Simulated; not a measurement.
# Rb2TlSbCl6: normal modes, part 2 of 4

The task, for Rb2TlSbCl6: relax the cell and get the zone-centre phonons.

DFT PBEsol, scalar-relativistic, plane waves, PAW. Earlier steps stand in the parts before.

## (3) Relaxing cell and atoms

The input, input.yaml:

```yaml
crystal:
  lattice:
    - [0.0, 5.695039, 5.695039]
    - [5.695039, 0.0, 5.695039]
    - [5.695039, 5.695039, 0.0]
  atoms:
    - { symbol: Rb, position: [0.75, 0.75, 0.75] }
    - { symbol: Rb, position: [0.25, 0.25, 0.25] }
    - { symbol: Tl, position: [0.5, 0.5, 0.5] }
    - { symbol: Sb, position: [0.0, 0.0, 0.0] }
    - { symbol: Cl, position: [0.766446, 0.233554, 0.233554] }
    - { symbol: Cl, position: [0.233554, 0.233554, 0.766446] }
    - { symbol: Cl, position: [0.233554, 0.766446, 0.766446] }
    - { symbol: Cl, position: [0.233554, 0.766446, 0.233554] }
    - { symbol: Cl, position: [0.766446, 0.233554, 0.766446] }
    - { symbol: Cl, position: [0.766446, 0.766446, 0.233554] }
basis:
  ecutwfc: 420
kpoints:
  mp_grid: { grid: [4, 4, 4] }
hamiltonian:
  xc: pbesol
scf:
  occupations: { method: gaussian, width: 0.02 }
output:
  forces: true
  stress: true
  eigenvalues: true
  write_density: true
  write_potential: true
  elf: true
  volumetric_format: npy
relax:
  adjacent_minimum: "off"
  f_tol: 0.005
  max_steps: 80
  cell: { stress_tol: 0.05 }
```

The run is started by

```
> dft run input.yaml --threads 2 --pin off --max-ram 5120MiB --backend cpu --events-out ev --progress --plain --runs-dir out
```

The log of the run:

```text
Warning: RAYON_NUM_THREADS=2 ignored (pool sized by the plan → 2); use --threads N
Engine: dft, x86_64-unknown-linux-gnu
Pseudopotentials: kind: paw
Pseudopotential: Rb, paw, valence charge 9, recommended cutoff 420 eV (normal), Rb.paw
Pseudopotential: Tl, paw, valence charge 13, recommended cutoff 420 eV (normal), Tl.paw
Pseudopotential: Sb, paw, valence charge 15, recommended cutoff 420 eV (normal), Sb.paw
Pseudopotential: Cl, paw, valence charge 7, recommended cutoff 420 eV (normal), Cl.paw
Functional definition: PBEsol
  exchange = pbesol_x
  correlation = pbesol_c
Crystal: 10 atoms, lattice volume = 369.420 Å³
Basis set: ecut = 420 eV, 7239 PW (Γ), exchange–correlation on 108×108×108 points (8 copies of the dense FFT grid, shifted against one another)
Bands: 54, of which v1, the nominal top of the filled ones, is band 44 counted from 1 (43 counted from 0)
Symmetry: 48 space group operations
Space group: Fm-3m (ITA 225), of the structure as read, at distance tolerance 7.2e-5 Å
k-points: 8 of 64
Non-local potential: Rb, projectors of the file, l = 0: 3, l = 1: 2, l = 2: 2
Non-local potential: Tl, projectors of the file, l = 0: 2, l = 1: 2, l = 2: 2, l = 3: 1
Non-local potential: Sb, projectors of the file, l = 0: 2, l = 1: 2, l = 2: 2, l = 3: 2
Non-local potential: Cl, projectors of the file, l = 0: 2, l = 1: 2, l = 2: 2
PAW form: soft (Blöchl's): semilocal exchange-correlation on the pseudo side does not see the compensation charge
PAW frozen core: Rb, regenerated for the run's functional, and the local potential with it (the file was generated under x = pbe(κ = 0.804, μ = 0.2195149727645171), c = pbe(β = 0.06672455060314922))
PAW frozen core: Tl, regenerated for the run's functional, and the local potential with it (the file was generated under x = pbe(κ = 0.804, μ = 0.2195149727645171), c = pbe(β = 0.06672455060314922))
PAW frozen core: Sb, regenerated for the run's functional, and the local potential with it (the file was generated under x = pbe(κ = 0.804, μ = 0.2195149727645171), c = pbe(β = 0.06672455060314922))
PAW frozen core: Cl, regenerated for the run's functional, and the local potential with it (the file was generated under x = pbe(κ = 0.804, μ = 0.2195149727645171), c = pbe(β = 0.06672455060314922))
PAW one-centre angular grid: Rb, 110 points (default); XC on 64 Gauss nodes
PAW one-centre angular grid: Tl, 590 points (default); XC on 64 Gauss nodes
PAW one-centre angular grid: Sb, 590 points (default); XC on 64 Gauss nodes
PAW one-centre angular grid: Cl, 110 points (default); XC on 64 Gauss nodes
Initial density: superposition of atomic densities (neutral atoms: chi_scale 0, normalization atom), corrected by the library's trained network
Initial wavefunctions: pseudopotential atomic-orbital guess
Functional: x = pbesol(κ = 0.804, μ = 0.12345679012345678), c = pbesol(β = 0.046)
SCF iter   1: F=—  HF=-30515.619022 eV  |F-HF|=—  |Δ(HF+E_count)|=         —  Δρ=3.21e-3  dr2=5.99e-2  ethr=1.77e-3  ⟨swp⟩=8.8  Hψ=2008  notcnv=0  defer=3
preconditioner: auto → Resta (q_TF=auto, 2.148 Å⁻¹)  ε∞=3.1  [insulator: Δε(μ)=1.457 eV  Ē_g=11.472 eV  σ=0.020 eV  W_gap=1.00  n_scr=58 (ndim 8)  ℏωp=16.6 eV  f_vac=0.154  D(μ)=0.00/eV (n_scr^D=0)  ε∞_Penn≈3.1]
SCF iter   2: F=—  HF=-30515.600686 eV  |F-HF|=—  |Δ(HF+E_count)|=   1.83e-2  Δρ=1.03e-3  dr2=4.71e-3  ethr=6.80e-5  ⟨swp⟩=2.4  Hψ=709  notcnv=0  defer=40
SCF iter   3: F=—  HF=-30515.600316 eV  |F-HF|=—  |Δ(HF+E_count)|=   3.70e-4  Δρ=3.62e-4  dr2=4.39e-4  ethr=5.35e-6  ⟨swp⟩=2.0  Hψ=784  notcnv=0  defer=40
SCF iter   4: F=—  HF=-30515.600549 eV  |F-HF|=—  |Δ(HF+E_count)|=   2.33e-4  Δρ=7.85e-5  dr2=2.90e-5  ethr=4.99e-7  ⟨swp⟩=2.0  Hψ=547  notcnv=0  defer=40
SCF iter   5: F=—  HF=-30515.600497 eV  |F-HF|=—  |Δ(HF+E_count)|=   5.18e-5  Δρ=2.06e-5  dr2=1.25e-6  ethr=3.30e-8  ⟨swp⟩=2.0  Hψ=744  notcnv=0  defer=40
SCF iter   6: F=—  HF=-30515.600501 eV  |F-HF|=—  |Δ(HF+E_count)|=   4.19e-6  Δρ=3.75e-6  dr2=1.32e-7  ethr=1.14e-10  ⟨swp⟩=18.9  Hψ=3999  notcnv=0
SCF iter   7: F=-30515.600501 eV  HF=-30515.600501 eV  |F-HF|=9.12e-9  |Δ(HF+E_count)|=   5.23e-8  Δρ=1.19e-6  dr2=1.08e-8  ethr=1.14e-10  ⟨swp⟩=8.9  Hψ=2734  notcnv=0
SCF 1 converged in 7 iterations: F = -30515.600501 eV  dr2 = 1.08e-8
relax step   1: F+E_penalty+E_count = -30515.60050128 eV  Δ(F+E_penalty+E_count) = +0.000e0 eV  max|allowed force component| = 5.942e-2 eV/Å  Δτ_max = 0.0000 Å  P = -1.127 GPa  Ω = 369.420 Å³  (7 SCF iters, dr2 threshold 1.00e-7 eV, accepted)
Crystal: 10 atoms, lattice volume = 357.529 Å³
Basis set: ecut = 420 eV, 6879 PW (Γ), exchange–correlation on 108×108×108 points (8 copies of the dense FFT grid, shifted against one another)
Initial density: handed on by an earlier stage of this run
Initial wavefunctions: those handed on with the density
iter 1 solved again at ethr=1.14e-5 eV; its pass at ethr=3.10e-3 eV (dr2=1.00e-2 eV) is discarded
SCF iter   1: F=—  HF=-30515.666354 eV  |F-HF|=—  |Δ(HF+E_count)|=         —  Δρ=9.34e-4  dr2=9.88e-3  ethr=1.14e-5  ⟨swp⟩=3.5  Hψ=2066  notcnv=0
preconditioner: auto → Resta (q_TF=auto, 2.160 Å⁻¹)  ε∞=3.1  [insulator: Δε(μ)=1.359 eV  Ē_g=11.617 eV  σ=0.020 eV  W_gap=1.00  n_scr=58 (ndim 8)  ℏωp=16.9 eV  f_vac=0.128  D(μ)=0.00/eV (n_scr^D=0)  ε∞_Penn≈3.1]
SCF iter   2: F=—  HF=-30515.663244 eV  |F-HF|=—  |Δ(HF+E_count)|=   3.11e-3  Δρ=4.72e-4  dr2=2.17e-3  ethr=1.12e-5  ⟨swp⟩=2.9  Hψ=645  notcnv=0
SCF iter   3: F=—  HF=-30515.662391 eV  |F-HF|=—  |Δ(HF+E_count)|=   8.53e-4  Δρ=1.66e-4  dr2=2.09e-4  ethr=2.47e-6  ⟨swp⟩=2.8  Hψ=767  notcnv=0
SCF iter   4: F=—  HF=-30515.662255 eV  |F-HF|=—  |Δ(HF+E_count)|=   1.36e-4  Δρ=4.36e-5  dr2=1.16e-5  ethr=2.37e-7  ⟨swp⟩=2.0  Hψ=678  notcnv=0
SCF iter   5: F=—  HF=-30515.662260 eV  |F-HF|=—  |Δ(HF+E_count)|=   4.89e-6  Δρ=1.56e-5  dr2=2.11e-6  ethr=1.32e-8  ⟨swp⟩=2.0  Hψ=684  notcnv=0
SCF iter   6: F=-30515.662260 eV  HF=-30515.662260 eV  |F-HF|=8.78e-8  |Δ(HF+E_count)|=   3.01e-7  Δρ=3.53e-6  dr2=7.15e-8  ethr=1.14e-9  ⟨swp⟩=13.5  Hψ=3730  notcnv=0
SCF 2 converged in 6 iterations: F = -30515.662260 eV  dr2 = 7.15e-8
relax step   2: F+E_penalty+E_count = -30515.66226043 eV  Δ(F+E_penalty+E_count) = -6.176e-2 eV  max|allowed force component| = 4.880e-2 eV/Å  Δτ_max = 0.0040 Å  P = -0.507 GPa  Ω = 357.529 Å³  energy of the carried Pulay correction = +5.548e-4 eV  (6 SCF iters, dr2 threshold 1.00e-6 eV, accepted)
Crystal: 10 atoms, lattice volume = 341.723 Å³
Basis set: ecut = 420 eV, 6615 PW (Γ), exchange–correlation on 108×108×108 points (8 copies of the dense FFT grid, shifted against one another)
iter 1 solved again at ethr=1.93e-5 eV; its pass at ethr=3.10e-3 eV (dr2=1.70e-2 eV) is discarded
SCF iter   1: F=—  HF=-30515.684165 eV  |F-HF|=—  |Δ(HF+E_count)|=         —  Δρ=1.82e-3  dr2=1.69e-2  ethr=1.93e-5  ⟨swp⟩=3.8  Hψ=2112  notcnv=0
preconditioner: auto → Resta (q_TF=auto, 2.176 Å⁻¹)  ε∞=3.2  [insulator: Δε(μ)=1.044 eV  Ē_g=11.726 eV  σ=0.020 eV  W_gap=1.00  n_scr=58 (ndim 8)  ℏωp=17.3 eV  f_vac=0.104  D(μ)=0.00/eV (n_scr^D=0)  ε∞_Penn≈3.2]
SCF iter   2: F=—  HF=-30515.679097 eV  |F-HF|=—  |Δ(HF+E_count)|=   5.07e-3  Δρ=8.99e-4  dr2=3.76e-3  ethr=1.92e-5  ⟨swp⟩=3.4  Hψ=700  notcnv=0
SCF iter   3: F=—  HF=-30515.677718 eV  |F-HF|=—  |Δ(HF+E_count)|=   1.38e-3  Δρ=2.66e-4  dr2=4.21e-4  ethr=4.27e-6  ⟨swp⟩=2.0  Hψ=678  notcnv=0
SCF iter   4: F=—  HF=-30515.677531 eV  |F-HF|=—  |Δ(HF+E_count)|=   1.87e-4  Δρ=6.97e-5  dr2=2.97e-5  ethr=4.78e-7  ⟨swp⟩=2.0  Hψ=757  notcnv=0
SCF iter   5: F=—  HF=-30515.677537 eV  |F-HF|=—  |Δ(HF+E_count)|=   5.62e-6  Δρ=2.45e-5  dr2=4.29e-6  ethr=3.38e-8  ⟨swp⟩=2.0  Hψ=685  notcnv=0
SCF iter   6: F=-30515.677538 eV  HF=-30515.677538 eV  |F-HF|=1.35e-7  |Δ(HF+E_count)|=   7.96e-7  Δρ=4.60e-6  dr2=9.49e-8  ethr=7.29e-10  ⟨swp⟩=14.4  Hψ=3825  notcnv=0
SCF 3 converged in 6 iterations: F = -30515.677538 eV  dr2 = 9.49e-8
relax step   3: F+E_penalty+E_count = -30515.67753765 eV  Δ(F+E_penalty+E_count) = -1.528e-2 eV  max|allowed force component| = 1.146e-1 eV/Å  Δτ_max = 0.0407 Å  P = +0.107 GPa  Ω = 341.723 Å³  energy of the carried Pulay correction = +1.321e-3 eV  (6 SCF iters, dr2 threshold 6.42e-7 eV, accepted)
[... 10 lines left out ...]
relax step   4: F+E_penalty+E_count = -30515.68491120 eV  Δ(F+E_penalty+E_count) = -7.374e-3 eV  max|allowed force component| = 1.153e-2 eV/Å  Δτ_max = 0.0205 Å  P = -0.001 GPa  Ω = 346.314 Å³  energy of the carried Pulay correction = +1.095e-3 eV  (5 SCF iters, dr2 threshold 8.21e-7 eV, accepted)
[... 9 lines left out ...]
relax step   5: F+E_penalty+E_count = -30515.68498210 eV  Δ(F+E_penalty+E_count) = -7.090e-5 eV  max|allowed force component| = 1.465e-3 eV/Å  Δτ_max = 0.0018 Å  P = -0.003 GPa  Ω = 346.048 Å³  energy of the carried Pulay correction = +1.108e-3 eV  (5 SCF iters, dr2 threshold 8.31e-9 eV, accepted)
Initial wavefunctions: pseudopotential atomic-orbital guess (no wavefunctions were taken with the density)
iter 1 solved again at ethr=1.11e-7 eV; its pass at ethr=3.10e-3 eV (dr2=9.76e-5 eV) is discarded
SCF iter   1: F=—  HF=-30515.683933 eV  |F-HF|=—  |Δ(HF+E_count)|=         —  Δρ=3.87e-5  dr2=7.93e-7  ethr=1.11e-7  ⟨swp⟩=4.1  Hψ=3464  notcnv=0
SCF iter   2: F=—  HF=-30515.683839 eV  |F-HF|=—  |Δ(HF+E_count)|=   9.44e-5  Δρ=1.94e-5  dr2=1.68e-7  ethr=9.01e-10  ⟨swp⟩=2.0  Hψ=712  notcnv=0
SCF iter   3: F=—  HF=-30515.683839 eV  |F-HF|=—  |Δ(HF+E_count)|=   3.49e-7  Δρ=2.76e-6  dr2=3.38e-9  ethr=1.91e-10  ⟨swp⟩=2.1  Hψ=682  notcnv=0
SCF iter   4: F=-30515.683839 eV  HF=-30515.683839 eV  |F-HF|=7.28e-12  |Δ(HF+E_count)|=   9.58e-9  Δρ=2.06e-7  dr2=8.34e-11  ethr=1.00e-12  ⟨swp⟩=8.2  Hψ=3032  notcnv=0
SCF 6 converged in 4 iterations: F = -30515.683839 eV  dr2 = 8.34e-11
relax step   6: F+E_penalty+E_count = -30515.68383932 eV  Δ(F+E_penalty+E_count) = +1.143e-3 eV  max|allowed force component| = 1.359e-3 eV/Å  Δτ_max = 0.0000 Å  P = -0.003 GPa  Ω = 346.048 Å³  stress off target by 2.80e-3 GPa  SCF on the basis re-selected at this cell (its energy is not comparable with the rows above)  (4 SCF iters)
basis re-selected at this cell: Δ(F+E_penalty+E_count) = +1.143e-3 eV, ΔP = +0.000 GPa vs the last step (what re-selecting the basis moved, of the pressure what is left beyond the Pulay correction that the steps carried, after the strain that the cell walked since its last selection, with what the two solves' SCF thresholds leave and, on support functions, any second-order correction that the steps lacked; it is no measure of the basis error at this ecutwfc). This SCF's stress stands 2.80e-3 GPa from its target on what of the cell is left free (relax.cell.stress_tol is 5.00e-2 GPa) and its largest allowed force component is 1.36e-3 eV/Å (relax.f_tol is 5.00e-3 eV/Å): within both
SCF converged after 4 iterations
Free energy (F): -30515.683839 eV
Harris-Foulkes:  -30515.683839 eV  (|F-HF|=7.28e-12)
Internal energy: -30515.683839 eV  (E = F + TS)
E sigma→0 (E₀):  -30515.683839 eV
Fermi energy:    4.566059 eV
--- Per-component energies (eV) ---
  E_band       = -655.155136
  E_kinetic    = 1886.696543
  E_local      = -6526.076541  (includes V_loc(G=0)·N_el)
  E_nonlocal   = 1204.915295
  E_hartree    = 2418.092257
  E_xc         = -1260.424017
  E_vxc        = -1238.497378  (∫ρ·V_xc dr)
  E_paw        = -23500.841752  (= ΣΔE_a)
  E_vpaw       = -818.378421  (= ΣTr[D̂ρ^β])
  E_aug_tail   = 0.000596  (compensation charges beyond the density's cutoff)
  E_ewald      = -4739.134277
  E_core_change = 1.088056  (= ΣΔE_core)
  E_smearing   = -0.000000  (= −TS)
  E_closure    = -0.000000  (closes the sum)
  Σ components = -30515.683839   (vs F -30515.683839, Δ=0.00e0)
--- Forces (eV/Å), atoms counted from 1 ---
  atom   1  Rb     0.00000000    -0.00000000    -0.00000000
  atom   2  Rb    -0.00000000     0.00000000     0.00000000
  atom   3  Tl     0.00000000    -0.00000000    -0.00000000
  atom   4  Sb    -0.00000000    -0.00000000     0.00000000
  atom   5  Cl    -0.00135932    -0.00000000    -0.00000000
  atom   6  Cl    -0.00000000     0.00000000    -0.00135932
  atom   7  Cl     0.00135932     0.00000000     0.00000000
  atom   8  Cl    -0.00000000    -0.00135932    -0.00000000
  atom   9  Cl     0.00000000     0.00135932     0.00000000
  atom  10  Cl     0.00000000    -0.00000000     0.00135932
  max |Σ_I F_I| component: 1.08e-18 eV/Å
--- Stress (GPa, compression-positive) ---
       -0.002802      -0.000000      -0.000000
       -0.000000      -0.002802      -0.000000
       -0.000000      -0.000000      -0.002802
  P = ⅓ Tr σ = -0.0028 GPa (-0.028 kbar)
--- Band table (eV; the first three rows and the last of 8) ---
  k-point 0: bands = ["-26.1149", "-26.1149", "-26.1014", "-26.1014", "-26.1014", "-23.5042", "-23.5033", "-12.0197", "-11.4325", "-11.4325", "-11.4325", "-11.2468", "-11.2468", "-7.5766", "-7.5766", "-7.5766", "-7.5598", "-7.5598", "-7.5598", "-6.8888", "-6.8888", "-6.8690", "-6.8690", "-6.8690", "-6.0565", "-1.7166", "-1.7166", "-1.7166", "-1.4975", "-0.0802", "-0.0802", "-0.0802", "0.4850", "0.4850", "0.7350", "0.7350", "0.7350", "0.7828", "0.7828", "0.7828", "1.2068", "1.2068", "1.2068", "3.9815", "5.1510", "5.1510", "5.1510", "6.2500", "7.7532", "8.1489", "8.1489", "8.8869", "8.8869", "8.8869"]
  k-point 1: bands = ["-26.1149", "-26.1149", "-26.1014", "-26.1014", "-26.1014", "-23.5041", "-23.5035", "-11.9887", "-11.4794", "-11.4324", "-11.4324", "-11.2474", "-11.2474", "-7.5720", "-7.5720", "-7.5661", "-7.5601", "-7.5601", "-7.5558", "-6.8978", "-6.8978", "-6.8697", "-6.8691", "-6.8691", "-5.9529", "-2.5741", "-1.5320", "-1.5320", "-0.5336", "-0.0898", "-0.0330", "-0.0330", "0.1977", "0.1977", "0.6278", "0.6278", "0.7871", "0.8063", "0.8063", "0.8285", "1.1034", "1.1034", "1.1450", "2.9891", "5.7224", "5.7224", "6.0459", "6.6642", "7.9236", "8.3356", "8.3356", "8.6337", "8.7036", "8.7036"]
  k-point 2: bands = ["-26.1149", "-26.1149", "-26.1014", "-26.1014", "-26.1014", "-23.5038", "-23.5038", "-11.9511", "-11.5326", "-11.4323", "-11.4323", "-11.2480", "-11.2480", "-7.5641", "-7.5641", "-7.5639", "-7.5639", "-7.5539", "-7.5536", "-6.9067", "-6.9067", "-6.8705", "-6.8693", "-6.8693", "-5.8378", "-2.9819", "-1.2586", "-1.2586", "-0.2611", "-0.2611", "-0.1033", "-0.1013", "0.1374", "0.1374", "0.4754", "0.4754", "0.8587", "0.8587", "0.8689", "1.0035", "1.0035", "1.0536", "1.3640", "1.8839", "6.5654", "6.5654", "6.9498", "7.1805", "7.6374", "7.7703", "7.7703", "8.5503", "9.1434", "9.1434"]
  k-point 7: bands = ["-26.1149", "-26.1149", "-26.1014", "-26.1014", "-26.1014", "-23.5038", "-23.5038", "-11.9478", "-11.4825", "-11.4382", "-11.4382", "-11.3006", "-11.2464", "-7.5600", "-7.5600", "-7.5598", "-7.5588", "-7.5547", "-7.5545", "-6.9976", "-6.9009", "-6.8701", "-6.8701", "-6.8695", "-5.6686", "-2.6917", "-1.5905", "-1.5905", "-0.8679", "-0.0844", "-0.0687", "-0.0687", "0.2649", "0.4420", "0.4420", "0.6517", "0.6517", "0.6644", "0.6941", "0.8168", "1.0303", "1.0303", "2.1413", "2.3950", "5.8392", "5.8392", "6.7329", "7.9105", "7.9166", "7.9166", "8.8258", "8.8598", "8.8598", "8.8811"]
--- Relaxed structure (5 steps of the walk, 5 accepted, 1 SCFs on fresh bases) ---
  F+E_penalty+E_count = -30515.68383932 eV   max|allowed force component| = 1.359e-3 eV/Å   (the final SCF, on the basis selected at the relaxed cell)
  cell:  # Å, volume = 346.0476 Å³
    - [7.643057953731659e-35, 5.57230990856934, 5.57230990856934]
    - [5.57230990856934, -1.2802122223088998e-33, 5.57230990856934]
    - [5.57230990856934, 5.57230990856934, -5.063525957689993e-34]
  atoms:
    - { symbol: Rb, position: [0.7499999999999999, 0.7499999999999999, 0.7499999999999999] }
    - { symbol: Rb, position: [0.24999999999999997, 0.24999999999999997, 0.24999999999999997] }
    - { symbol: Tl, position: [0.49999999999999994, 0.49999999999999994, 0.49999999999999994] }
    - { symbol: Sb, position: [-4.416737163988461e-19, -1.3707115336515962e-19, 1.0661089706178996e-19] }
    - { symbol: Cl, position: [0.7641657358379547, 0.23583426416204523, 0.23583426416204528] }
    - { symbol: Cl, position: [0.23583426416204523, 0.23583426416204523, 0.7641657358379547] }
    - { symbol: Cl, position: [0.23583426416204523, 0.7641657358379547, 0.7641657358379546] }
    - { symbol: Cl, position: [0.23583426416204523, 0.7641657358379547, 0.23583426416204528] }
    - { symbol: Cl, position: [0.7641657358379547, 0.23583426416204523, 0.7641657358379546] }
    - { symbol: Cl, position: [0.7641657358379547, 0.7641657358379547, 0.23583426416204523] }
```

Wall time 74 s (2 threads of Intel Xeon at 2.50GHz (Skylake/Cascade Lake), shared host); peak memory 0.75 GiB.

Step by step:

| step | energy from step 1 (eV/cell) | largest force component (eV/Å) | pressure (GPa) | volume (Å³) |
| --- | --- | --- | --- | --- |
| 1 | 0.0000 | 0.0594 | -1.13 | 369.42 |
| 2 | -0.0618 | 0.0488 | -0.51 | 357.53 |
| 3 | -0.0770 | 0.1146 | 0.11 | 341.72 |
| 4 | -0.0844 | 0.0115 | 0.00 | 346.31 |
| 5 | -0.0845 | 0.0015 | 0.00 | 346.05 |
| 6 | -0.0833 | 0.0014 | 0.00 | 346.05 |

Step 1 is the start. Step 6 repeats the geometry before it on a plane-wave basis chosen anew for that cell, so its energy need not be comparable with the rows above.

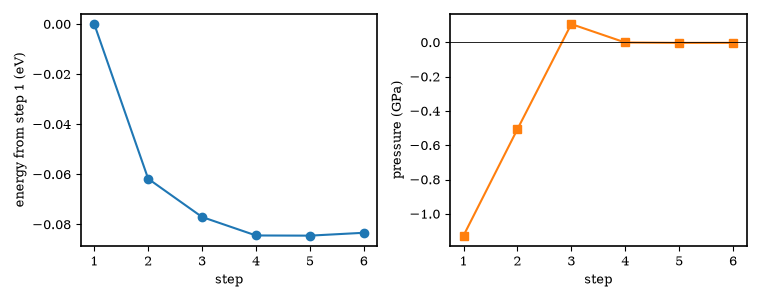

Energy and pressure along the relaxation.

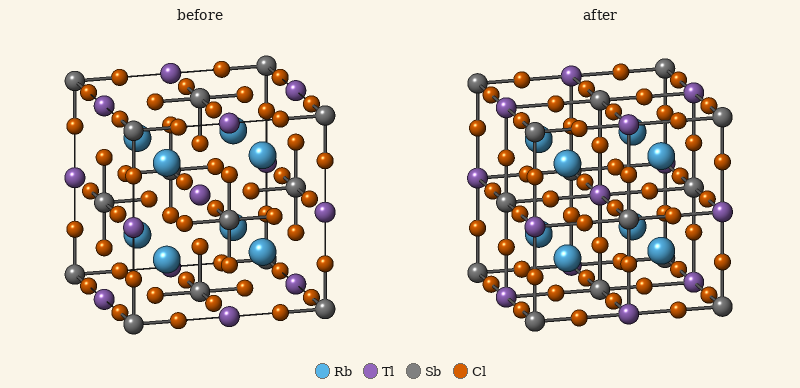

The structure before (left) and after (right) the relaxation, drawn at the same scale.

Lengths and angles in the start's conventional setting:

|  | before | after | change |
| --- | --- | --- | --- |
| a (Å) | 11.390 | 11.145 | -2.2 % |
| b (Å) | 11.390 | 11.145 | -2.2 % |
| c (Å) | 11.390 | 11.145 | -2.2 % |
| volume (Å³/atom) | 36.94 | 34.60 | -6.3 % |
| shortest distance (Å) | 2.660 | 2.628 | -1.2 % |
| space group (0.01 Å) | Fm-3m | Fm-3m | same |

Forces and stress were held to the start's 48 operations: a distortion of lower symmetry was not tested.

Axes a, b and c in the maps are those of this run's conventional cell (a, b, c = 11.145, 11.145, 11.145 Å).

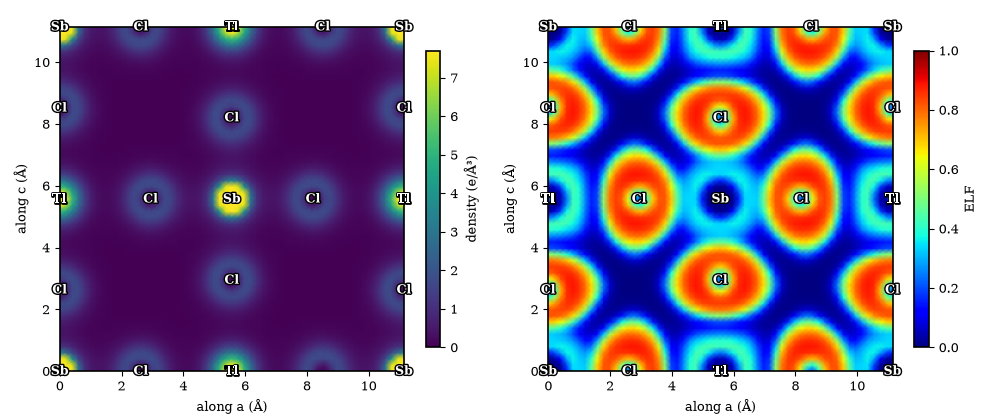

Density (left) and ELF (right) in a lattice plane of the grid's cell (edges 11.14 and 11.14 Å, at 0.000 of the third edge), which holds Tl and Sb and Cl. Only atoms in the plane are labelled; the density scale stops at 7.71 e/Å³. Both are smooth fields of the valence electrons: close to the nuclei they are not physical.

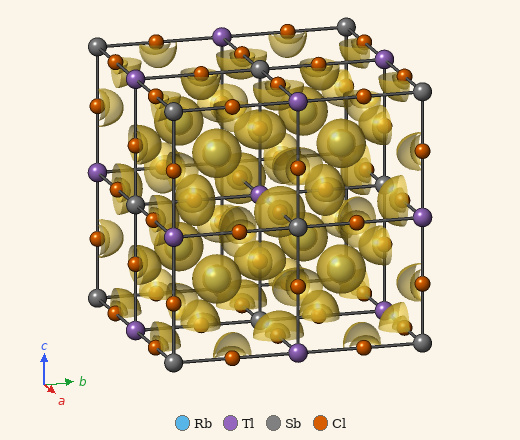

Surface of ELF = 0.83, drawn in one cell.

The highest ELF values outside the cores: 0.89 in the shell around Cl, 0.8 Å from Cl.

(Continued in part 3 of 4.)
